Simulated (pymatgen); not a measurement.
# Two forms of SO₃ told apart by their powder lines

SO₃ is shown here in two structures: monoclinic P2₁/c with a = 6.200 Å, b = 4.060 Å, c = 9.310 Å and β = 109.8°, and orthorhombic Pna2₁ with a = 10.820 Å, b = 12.384 Å and c = 5.191 Å. Both are simulations from the crystal structure: Cu Kα₁ radiation (1.5406 Å), from 0° to 30°, kinematic theory, the atoms at rest. Lines under 0.5 % of the strongest are left out.

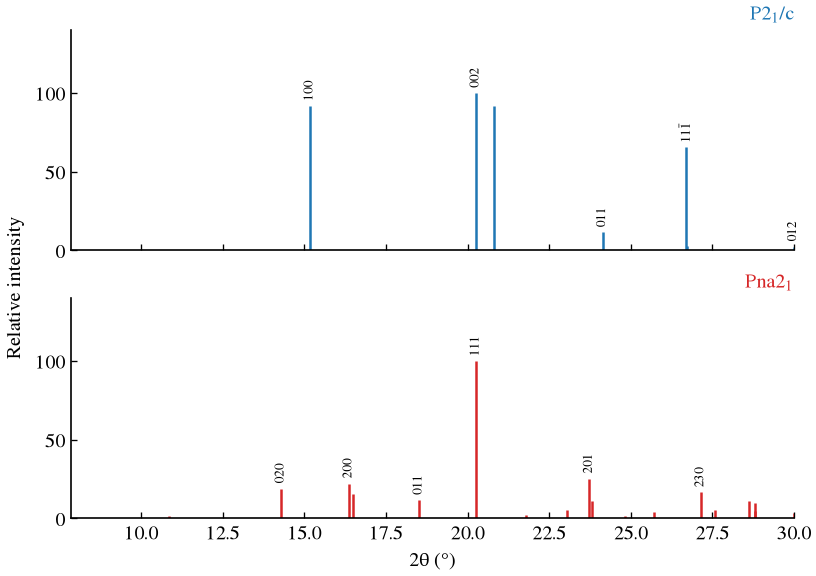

A line at 15.18° (92 %) points to P2₁/c: Pna2₁ has none within 0.6° of it. The P2₁/c form takes 13.8 Å³ an atom, the Pna2₁ form 14.5 Å³. The simulation doesn't tell which of the two is stable.

Wall times of the underlying runs (pymatgen, X-ray powder pattern, SO3): 2 runs, 2.2 to 2.3 s each, on 1 thread of Arm Neoverse N1, shared host.
